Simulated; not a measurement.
# The band structure of CuSe₂

A single layer of CuSe₂ with a hexagonal cell, 3.0 Å from its lowest to its highest nuclei, with a = 3.420 Å in the plane. The bands below were taken from a PBE calculation by the program (a plane-wave cutoff of 420 eV and 9 × 9 × 1 k-points). Zero is the Fermi level.

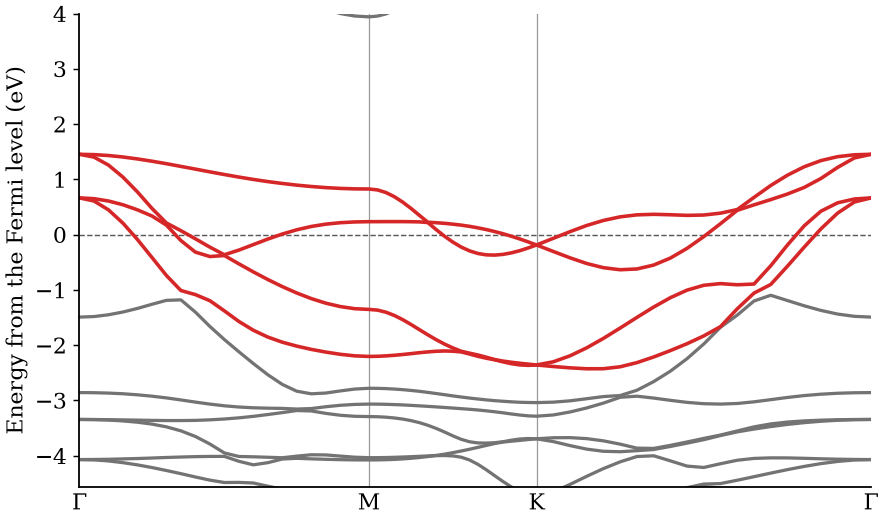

There is no gap: four bands pass through the Fermi level on the path. The lowest of them runs from −2.43 eV between K and Γ (about 15 % of the way from K) to 0.67 eV at Γ. Another, higher up, runs from −2.36 eV at K to 0.67 eV at Γ. Spin–orbit coupling isn't included.

Cost of the run (SCF and bands, PBE, CuSe2, 3 atoms, k-mesh 9×9×1, cutoff 420 eV): 2.6 s of wall time on 4 threads of Intel Xeon Platinum 8375C at 2.90GHz (Ice Lake), shared host.
